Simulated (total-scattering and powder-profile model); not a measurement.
# Distances between atoms in Li₂MnO₃: the function G(r)

Li₂MnO₃ in the monoclinic space group C2/m; a = 4.917 Å, b = 8.507 Å, c = 5.012 Å and β = 109.4°. Total scattering of X-rays by this structure would give the G(r) below, computed and cut at Q = 24 Å⁻¹.

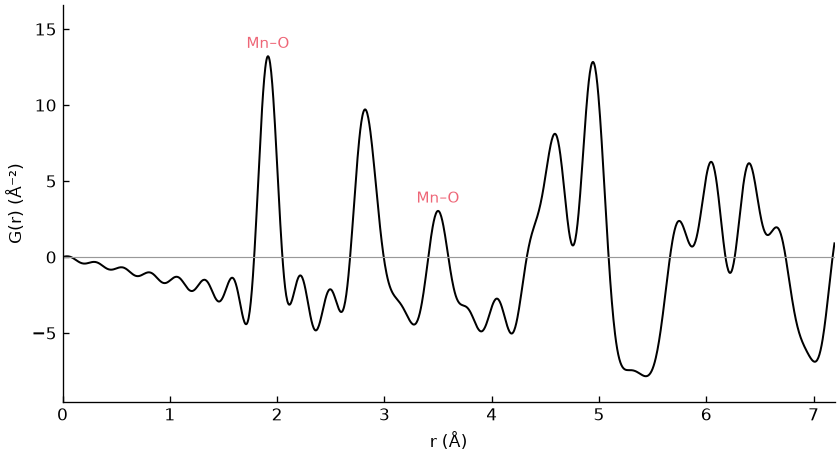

The first peak, at 1.92 Å, comes from Mn–O pairs: in the structure Mn has six O neighbours at 1.91 Å. Li–O pairs at 2.01 to 2.15 Å lie under the same peak or beside it. Next come O–O pairs at 2.56 Å. Below the first distance there are no pairs, so G(r) falls along −4πρ₀r, here with ρ₀ = 0.121 atoms/Å³; the ripples on that line and between the peaks come from the cut at Q = 24 Å⁻¹. With X-rays a pair counts by the product of its electrons: Mn–Mn weighs 69 times as much as Li–Li.
